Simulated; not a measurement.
# CH₃BrOSi: a short trajectory

What does CH₃BrOSi do in its first 50 fs with a Nosé-Hoover thermostat, with the temperature set to 700 K?

The runs use an electronic-structure code, Gaussian basis; BLYP/6-31G* with D3(BJ) with three-body dispersion.

## Step 1: The geometry

An earlier PBE0-D4 in a triple-zeta def2 set relaxation fixed the geometry.

7 atoms, charge 0, spin multiplicity 1.

Atoms are counted from 1 here; the program's logs count them from 0.

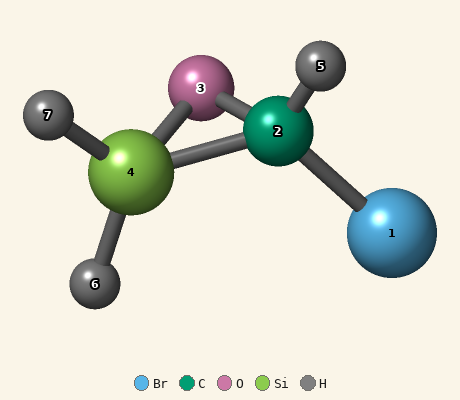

The geometry (bromine blue, carbon teal, oxygen pink, silicon green, hydrogen grey); atoms are numbered from 1 in the order of the file.

As a file:

```
Br   -0.94506   -1.73874    1.40016
C     0.34952   -0.65300    0.45973
O     0.25579   -0.71791   -0.96414
Si   -0.15174    0.82526   -0.44871
H     1.33497   -0.88251    0.85165
H    -1.57559    1.20108   -0.52355
H     0.79342    1.89792   -0.82073
```

## Step 2: The run

Input file in.yaml:

```yaml
crystal:
  periodic: [false, false, false]
  atoms:
    - {symbol: Br, position_ang: [-0.945062, -1.738739, 1.400159]}
    - {symbol: C, position_ang: [0.349515, -0.653001, 0.459729]}
    - {symbol: O, position_ang: [0.255787, -0.717913, -0.964137]}
    - {symbol: Si, position_ang: [-0.151740, 0.825260, -0.448712]}
    - {symbol: H, position_ang: [1.334971, -0.882509, 0.851647]}
    - {symbol: H, position_ang: [-1.575593, 1.201083, -0.523553]}
    - {symbol: H, position_ang: [0.793422, 1.897919, -0.820733]}
basis:
  gaussian: {orbitals: "6-31G*"}
hamiltonian: {xc: {name: BLYP}, dispersion: d3bjatm}
md: {timestep: 1 fs, n_steps: 50, ensemble: nvt_nose_hoover, temperature: 700, initial_velocities: maxwell_boltzmann, seed: 755}
```

Run with:

```console
$ dft run in.yaml --threads 2 --pin off --events-out ev --progress --plain --max-ram 4352MiB
```

What it wrote:

```text
Functional definition: BLYP
  name "BLYP"
  cite "Becke, Phys. Rev. A 38, 3098 (1988) doi:10.1103/PhysRevA.38.3098"
  cite "Lee, Yang & Parr, Phys. Rev. B 37, 785 (1988) doi:10.1103/PhysRevB.37.785"
  parameter beta = 0.0042
  parameter a = 0.04918
  parameter b = 0.132
  parameter c = 0.2533
  parameter d = 0.349
  exchange = b88_x(beta = beta)
  correlation = lyp_c(a = a, b = b, c = c, d = d)
990 factors; their error is unknown
mean field evaluation 1: about -81040.1257 eV, gradient 5.8e1 eV
mean field evaluation 2: about -80981.0087 eV, gradient 1.6e2 eV
mean field evaluation 4: about -81046.1089 eV, gradient 2.1e1 eV
mean field evaluation 8: about -81047.0503 eV, gradient 1.8e-1 eV
mean field evaluation 16: about -81046.9869 eV, gradient 1.6e-4 eV
mean field -81046.98685437 eV, -2978.4218312773 hartree, gradient 2.6e-5 eV, S^2 0.000000; 0 other end points of the search recorded, 0 dependent functions left out
the calculation of the forces begins
reference -81046.98716137 eV, -2978.4218425592 hartree; 33, 33 occupied and 57, 57 virtual orbitals, 990 factors
md step     0: t =     0.00 fs  T =   700.0 K  F+E_penalty+E_count = -81047.34117874 eV  E_kin = 0.452410 eV  conserved = -81046.88876874 eV  (27 SCF iters)
these checks for a lower state are left out or cut short: starts, cluster_reference, orbital_swaps, neighbouring_geometries, increment
990 factors; their error is unknown
mean field -81046.96816564 eV, -2978.4211444793 hartree, gradient 2.2e-5 eV, S^2 0.000000; 0 other end points of the search recorded, 0 dependent functions left out
the calculation of the forces begins
reference -81046.96847321 eV, -2978.4211557820 hartree; 33, 33 occupied and 57, 57 virtual orbitals, 990 factors
md step     1: t =     1.00 fs  T =   671.3 K  F+E_penalty+E_count = -81047.32203124 eV  E_kin = 0.433831 eV  conserved = -81046.88820067 eV  (30 SCF iters, 3 dispersion substeps)
these checks for a lower state are left out or cut short: starts, cluster_reference, orbital_swaps, neighbouring_geometries, increment
990 factors; their error is unknown
mean field evaluation 32: about -81046.9157 eV, gradient 2.2e-5 eV
mean field -81046.91565262 eV, -2978.4192146612 hartree, gradient 2.2e-5 eV, S^2 0.000000; 0 other end points of the search recorded, 0 dependent functions left out
the calculation of the forces begins
reference -81046.91596054 eV, -2978.4192259772 hartree; 33, 33 occupied and 57, 57 virtual orbitals, 990 factors
md step     2: t =     2.00 fs  T =   592.3 K  F+E_penalty+E_count = -81047.26910249 eV  E_kin = 0.382794 eV  conserved = -81046.88631314 eV  (30 SCF iters, 3 dispersion substeps)
[... from here on, the SCF cycles and remarks between the steps are left out ...]
md step     3: t =     3.00 fs  T =   504.1 K  F+E_penalty+E_count = -81047.21042477 eV  E_kin = 0.325812 eV  conserved = -81046.88463201 eV  (30 SCF iters, 3 dispersion substeps)
md step     4: t =     4.00 fs  T =   445.3 K  F+E_penalty+E_count = -81047.17181823 eV  E_kin = 0.287782 eV  conserved = -81046.88408526 eV  (29 SCF iters, 3 dispersion substeps)
md step     5: t =     5.00 fs  T =   429.0 K  F+E_penalty+E_count = -81047.16191457 eV  E_kin = 0.277263 eV  conserved = -81046.88474815 eV  (29 SCF iters, 3 dispersion substeps)
md step     6: t =     6.00 fs  T =   441.2 K  F+E_penalty+E_count = -81047.17087621 eV  E_kin = 0.285134 eV  conserved = -81046.88590754 eV  (30 SCF iters, 3 dispersion substeps)
md step     7: t =     7.00 fs  T =   457.1 K  F+E_penalty+E_count = -81047.18169299 eV  E_kin = 0.295446 eV  conserved = -81046.88650472 eV  (30 SCF iters, 3 dispersion substeps)
md step     8: t =     8.00 fs  T =   463.7 K  F+E_penalty+E_count = -81047.18566628 eV  E_kin = 0.299663 eV  conserved = -81046.88637747 eV  (29 SCF iters, 3 dispersion substeps)
md step     9: t =     9.00 fs  T =   461.7 K  F+E_penalty+E_count = -81047.18434400 eV  E_kin = 0.298383 eV  conserved = -81046.88647113 eV  (31 SCF iters, 3 dispersion substeps)
md step    10: t =    10.00 fs  T =   450.5 K  F+E_penalty+E_count = -81047.17714242 eV  E_kin = 0.291140 eV  conserved = -81046.88666814 eV  (31 SCF iters, 3 dispersion substeps)
md step    11: t =    11.00 fs  T =   429.7 K  F+E_penalty+E_count = -81047.16280060 eV  E_kin = 0.277702 eV  conserved = -81046.88593403 eV  (31 SCF iters, 3 dispersion substeps)
md step    12: t =    12.00 fs  T =   415.0 K  F+E_penalty+E_count = -81047.15212078 eV  E_kin = 0.268234 eV  conserved = -81046.88490644 eV  (31 SCF iters, 3 dispersion substeps)
md step    13: t =    13.00 fs  T =   426.7 K  F+E_penalty+E_count = -81047.15952787 eV  E_kin = 0.275782 eV  conserved = -81046.88497175 eV  (31 SCF iters, 3 dispersion substeps)
md step    14: t =    14.00 fs  T =   463.3 K  F+E_penalty+E_count = -81047.18400724 eV  E_kin = 0.299403 eV  conserved = -81046.88607061 eV  (32 SCF iters, 3 dispersion substeps)
md step    15: t =    15.00 fs  T =   500.3 K  F+E_penalty+E_count = -81047.20878595 eV  E_kin = 0.323327 eV  conserved = -81046.88720736 eV  (31 SCF iters, 3 dispersion substeps)
md step    16: t =    16.00 fs  T =   510.2 K  F+E_penalty+E_count = -81047.21538688 eV  E_kin = 0.329727 eV  conserved = -81046.88772276 eV  (31 SCF iters, 3 dispersion substeps)
md step    17: t =    17.00 fs  T =   479.7 K  F+E_penalty+E_count = -81047.19489857 eV  E_kin = 0.310028 eV  conserved = -81046.88725963 eV  (29 SCF iters, 3 dispersion substeps)
md step    18: t =    18.00 fs  T =   420.2 K  F+E_penalty+E_count = -81047.15455221 eV  E_kin = 0.271588 eV  conserved = -81046.88566878 eV  (31 SCF iters, 3 dispersion substeps)
md step    19: t =    19.00 fs  T =   367.9 K  F+E_penalty+E_count = -81047.11874361 eV  E_kin = 0.237783 eV  conserved = -81046.88396251 eV  (31 SCF iters, 3 dispersion substeps)
md step    20: t =    20.00 fs  T =   359.0 K  F+E_penalty+E_count = -81047.11264156 eV  E_kin = 0.232018 eV  conserved = -81046.88392273 eV  (31 SCF iters, 3 dispersion substeps)
md step    21: t =    21.00 fs  T =   395.0 K  F+E_penalty+E_count = -81047.13705939 eV  E_kin = 0.255273 eV  conserved = -81046.88541731 eV  (31 SCF iters, 3 dispersion substeps)
md step    22: t =    22.00 fs  T =   444.6 K  F+E_penalty+E_count = -81047.17003047 eV  E_kin = 0.287357 eV  conserved = -81046.88669880 eV  (31 SCF iters, 3 dispersion substeps)
md step    23: t =    23.00 fs  T =   477.9 K  F+E_penalty+E_count = -81047.19143042 eV  E_kin = 0.308884 eV  conserved = -81046.88702819 eV  (31 SCF iters, 3 dispersion substeps)
md step    24: t =    24.00 fs  T =   485.8 K  F+E_penalty+E_count = -81047.19562022 eV  E_kin = 0.313944 eV  conserved = -81046.88665448 eV  (31 SCF iters, 3 dispersion substeps)
md step    25: t =    25.00 fs  T =   477.4 K  F+E_penalty+E_count = -81047.18887303 eV  E_kin = 0.308535 eV  conserved = -81046.88583431 eV  (31 SCF iters, 3 dispersion substeps)
md step    26: t =    26.00 fs  T =   472.5 K  F+E_penalty+E_count = -81047.18436922 eV  E_kin = 0.305376 eV  conserved = -81046.88502029 eV  (30 SCF iters, 3 dispersion substeps)
md step    27: t =    27.00 fs  T =   488.7 K  F+E_penalty+E_count = -81047.19426172 eV  E_kin = 0.315839 eV  conserved = -81046.88500907 eV  (31 SCF iters, 3 dispersion substeps)
md step    28: t =    28.00 fs  T =   525.8 K  F+E_penalty+E_count = -81047.21852540 eV  E_kin = 0.339808 eV  conserved = -81046.88591402 eV  (31 SCF iters, 3 dispersion substeps)
md step    29: t =    29.00 fs  T =   565.2 K  F+E_penalty+E_count = -81047.24416236 eV  E_kin = 0.365280 eV  conserved = -81046.88675590 eV  (31 SCF iters, 3 dispersion substeps)
md step    30: t =    30.00 fs  T =   587.5 K  F+E_penalty+E_count = -81047.25825667 eV  E_kin = 0.379705 eV  conserved = -81046.88715670 eV  (30 SCF iters, 3 dispersion substeps)
md step    31: t =    31.00 fs  T =   580.6 K  F+E_penalty+E_count = -81047.25342778 eV  E_kin = 0.375231 eV  conserved = -81046.88755700 eV  (30 SCF iters, 3 dispersion substeps)
md step    32: t =    32.00 fs  T =   535.7 K  F+E_penalty+E_count = -81047.22360450 eV  E_kin = 0.346230 eV  conserved = -81046.88747223 eV  (30 SCF iters, 3 dispersion substeps)
md step    33: t =    33.00 fs  T =   456.8 K  F+E_penalty+E_count = -81047.17076808 eV  E_kin = 0.295228 eV  conserved = -81046.88631039 eV  (29 SCF iters, 3 dispersion substeps)
md step    34: t =    34.00 fs  T =   370.3 K  F+E_penalty+E_count = -81047.11267276 eV  E_kin = 0.239307 eV  conserved = -81046.88471610 eV  (29 SCF iters, 3 dispersion substeps)
md step    35: t =    35.00 fs  T =   312.1 K  F+E_penalty+E_count = -81047.07367613 eV  E_kin = 0.201731 eV  conserved = -81046.88379736 eV  (29 SCF iters, 3 dispersion substeps)
md step    36: t =    36.00 fs  T =   303.4 K  F+E_penalty+E_count = -81047.06794107 eV  E_kin = 0.196093 eV  conserved = -81046.88417558 eV  (30 SCF iters, 3 dispersion substeps)
md step    37: t =    37.00 fs  T =   335.2 K  F+E_penalty+E_count = -81047.08952546 eV  E_kin = 0.216654 eV  conserved = -81046.88571781 eV  (28 SCF iters, 3 dispersion substeps)
md step    38: t =    38.00 fs  T =   372.6 K  F+E_penalty+E_count = -81047.11479609 eV  E_kin = 0.240794 eV  conserved = -81046.88744931 eV  (30 SCF iters, 3 dispersion substeps)
md step    39: t =    39.00 fs  T =   378.2 K  F+E_penalty+E_count = -81047.11820389 eV  E_kin = 0.244456 eV  conserved = -81046.88785798 eV  (30 SCF iters, 3 dispersion substeps)
md step    40: t =    40.00 fs  T =   345.4 K  F+E_penalty+E_count = -81047.09479686 eV  E_kin = 0.223208 eV  conserved = -81046.88636159 eV  (30 SCF iters, 3 dispersion substeps)
md step    41: t =    41.00 fs  T =   306.4 K  F+E_penalty+E_count = -81047.06723615 eV  E_kin = 0.198043 eV  conserved = -81046.88458572 eV  (30 SCF iters, 3 dispersion substeps)
md step    42: t =    42.00 fs  T =   299.2 K  F+E_penalty+E_count = -81047.06182347 eV  E_kin = 0.193385 eV  conserved = -81046.88443236 eV  (30 SCF iters, 3 dispersion substeps)
md step    43: t =    43.00 fs  T =   328.4 K  F+E_penalty+E_count = -81047.08124582 eV  E_kin = 0.212238 eV  conserved = -81046.88565018 eV  (30 SCF iters, 3 dispersion substeps)
md step    44: t =    44.00 fs  T =   367.9 K  F+E_penalty+E_count = -81047.10723738 eV  E_kin = 0.237804 eV  conserved = -81046.88682225 eV  (30 SCF iters, 3 dispersion substeps)
md step    45: t =    45.00 fs  T =   390.6 K  F+E_penalty+E_count = -81047.12127333 eV  E_kin = 0.252423 eV  conserved = -81046.88707857 eV  (30 SCF iters, 3 dispersion substeps)
md step    46: t =    46.00 fs  T =   387.8 K  F+E_penalty+E_count = -81047.11809976 eV  E_kin = 0.250659 eV  conserved = -81046.88655626 eV  (31 SCF iters, 3 dispersion substeps)
md step    47: t =    47.00 fs  T =   368.7 K  F+E_penalty+E_count = -81047.10422682 eV  E_kin = 0.238283 eV  conserved = -81046.88594739 eV  (31 SCF iters, 3 dispersion substeps)
md step    48: t =    48.00 fs  T =   345.3 K  F+E_penalty+E_count = -81047.08799391 eV  E_kin = 0.223145 eV  conserved = -81046.88571699 eV  (31 SCF iters, 3 dispersion substeps)
md step    49: t =    49.00 fs  T =   323.5 K  F+E_penalty+E_count = -81047.07295326 eV  E_kin = 0.209053 eV  conserved = -81046.88560256 eV  (31 SCF iters, 3 dispersion substeps)
these checks for a lower state are left out or cut short: starts, cluster_reference, orbital_swaps, neighbouring_geometries, increment
990 factors; their error is unknown
mean field -81046.72674147 eV, -2978.4122723044 hartree, gradient 1.1e-5 eV, S^2 0.000000; 0 other end points of the search recorded, 0 dependent functions left out
the calculation of the forces begins
reference -81046.72705621 eV, -2978.4122838712 hartree; 33, 33 occupied and 57, 57 virtual orbitals, 990 factors
990 factors; their error is unknown
mean field evaluation 416: about -81046.7886 eV, gradient 1.1e0 eV
mean field -81046.72674147 eV, -2978.4122723044 hartree, gradient 1.2e-5 eV, S^2 0.000000; 1 other end points of the search recorded, 0 dependent functions left out
the calculation of the forces begins
reference -81046.72705621 eV, -2978.4122838712 hartree; 33, 33 occupied and 57, 57 virtual orbitals, 990 factors
md step    50: t =    50.00 fs  T =   308.4 K  F+E_penalty+E_count = -81047.06178503 eV  E_kin = 0.199324 eV  conserved = -81046.88497762 eV  (30 SCF iters, 3 dispersion substeps)
Total energy: -81047.06209978 eV, -2978.4245964951 hartree
Atom 0 at    -0.970058    -1.834923     1.473844 Å, force     0.141300     0.681944    -0.504947 eV/Å
Atom 1 at     0.241320    -0.549698     0.440151 Å, force     0.108693    -0.055655    -1.461526 eV/Å
Atom 2 at     0.273978    -0.648935    -1.048150 Å, force    -0.419804     0.185708     1.518806 eV/Å
Atom 3 at    -0.054483     1.003907    -0.574267 Å, force    -0.034894    -0.353187    -1.104438 eV/Å
Atom 4 at     1.224454    -0.743946     0.832219 Å, force     0.479537    -0.171838     0.460174 eV/Å
Atom 5 at    -1.499816     1.410269    -0.885239 Å, force     0.738804     0.062472     0.263429 eV/Å
Atom 6 at     1.100325     1.871453    -1.215622 Å, force    -1.013636    -0.349444     0.828501 eV/Å
Dipole moment:     0.176456     0.606933    -0.005407 e Å
```

Wall time 61 s (2 threads of Arm Neoverse V2, shared host).

## Step 3: The trajectory

One row in 4; energies are counted from the first frame:

| time (fs) | T (K) | potential (meV) | conserved (meV) | C2–O3 (Å) |
| --- | --- | --- | --- | --- |
| 0.0 | 700 | 0.0 | 0.00 | 1.428 |
| 4.0 | 445 | 169.4 | 4.68 | 1.431 |
| 8.0 | 464 | 155.5 | 2.39 | 1.464 |
| 12.0 | 415 | 189.1 | 3.86 | 1.504 |
| 16.0 | 510 | 125.8 | 1.05 | 1.534 |
| 20.0 | 359 | 228.5 | 4.85 | 1.538 |
| 24.0 | 486 | 145.6 | 2.11 | 1.506 |
| 28.0 | 526 | 122.7 | 2.85 | 1.449 |
| 32.0 | 536 | 117.6 | 1.30 | 1.384 |
| 36.0 | 303 | 273.2 | 4.59 | 1.347 |
| 40.0 | 345 | 246.4 | 2.41 | 1.368 |
| 44.0 | 368 | 233.9 | 1.95 | 1.420 |
| 48.0 | 345 | 253.2 | 3.05 | 1.472 |

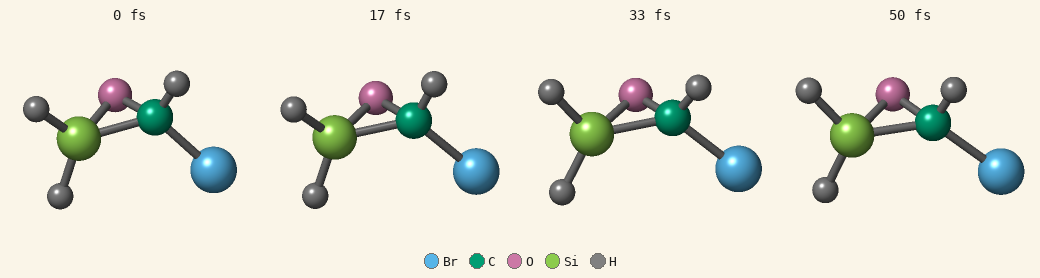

Four frames; sticks are those of the first frame.

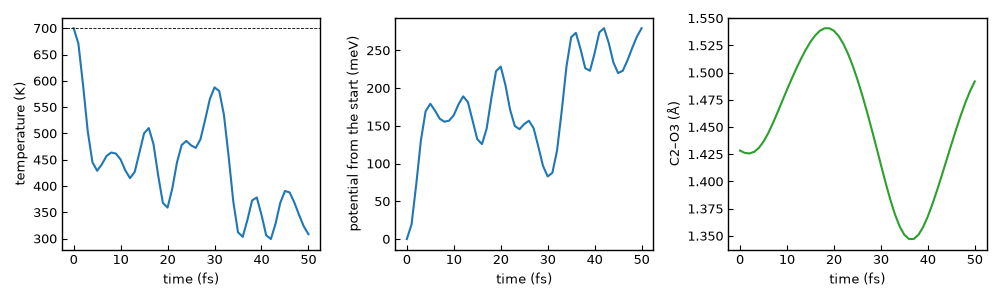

Temperature (the set value dashed), potential energy and the bond that swings most.

Positions (Å) and forces (eV/Å) at 50.0 fs:

```xyz
7

Br   -0.970   -1.835    1.474    0.141    0.682   -0.505
C     0.241   -0.550    0.440    0.109   -0.056   -1.462
O     0.274   -0.649   -1.048   -0.420    0.186    1.519
Si   -0.054    1.004   -0.574   -0.035   -0.353   -1.104
H     1.224   -0.744    0.832    0.480   -0.172    0.460
H    -1.500    1.410   -0.885    0.739    0.062    0.263
H     1.100    1.871   -1.216   -1.014   -0.349    0.829
```

## Step 4: Results

| quantity | value |
| --- | --- |
| length | 50 steps of 1.0 fs |
| temperature, first and last frame | 700, 308 K |
| temperature, second half | mean 405 K, from 299 to 588 K |
| swing of the potential | 279 meV |
| largest change of the conserved energy | 4.97 meV |
| range of C2–O3 | 1.347 to 1.541 Å |

What this shows: From 700 K at the start the temperature swings between 299 and 700 K: with 7 atoms it has no steady value yet; starting near a minimum, about half of the kinetic energy flows into the potential. The conserved energy moves by 4.97 meV, 1.8 % of the potential's swing, so the step is short enough for this stretch. C2–O3 swings most, by 0.19 Å; no bond breaks. A run of 50 fs gives no averages.
